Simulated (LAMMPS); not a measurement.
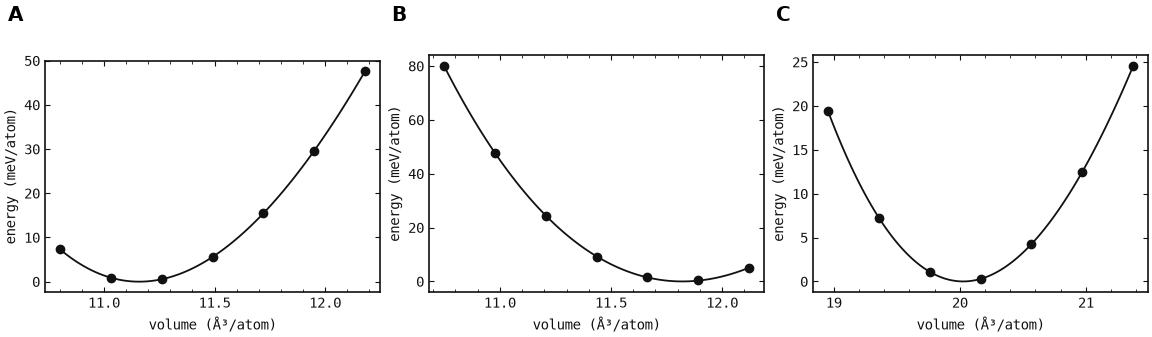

Each panel shows the energy against volume for one of these solids: Fe, Fmmm (No. 69); FeNi, P4/mmm (No. 123); Si, Fd-3m (No. 227).

How it was computed, with LAMMPS 22 Jul 2025 update 4: interatomic potential or force field; energies at scaled volumes of the given cell, shape and fractions fixed unless a setting frees them, counted from the fit's minimum, third-order Birch-Murnaghan fit.

**Which panel belongs to which solid?**

A is FeNi (energy from 0.55 meV/atom to 47.62 meV/atom, V0 11.16 Å³/atom, B0 192 GPa); B is Fe (energy from 0.36 meV/atom to 79.91 meV/atom, V0 11.82 Å³/atom, B0 224 GPa); C is Si (energy from 0.29 meV/atom to 24.52 meV/atom, V0 20.03 Å³/atom, B0 97.7 GPa).

For Fe, limits of the calculation: shape and atomic fractions are frozen while scaling, which makes layered, chain and framework solids too stiff.

For FeNi, limits of the calculation: cross terms by mixing rule; shape and atomic fractions are frozen while scaling, which makes layered, chain and framework solids too stiff.

Time and hardware: 3 timed runs behind this took 0.08 to 0.13 s of wall time each, on one thread of Arm Neoverse V1 or Arm Neoverse V2. Launch command: `lmp -in in.lammps -log none -nocite`. The hosts were shared with other jobs.
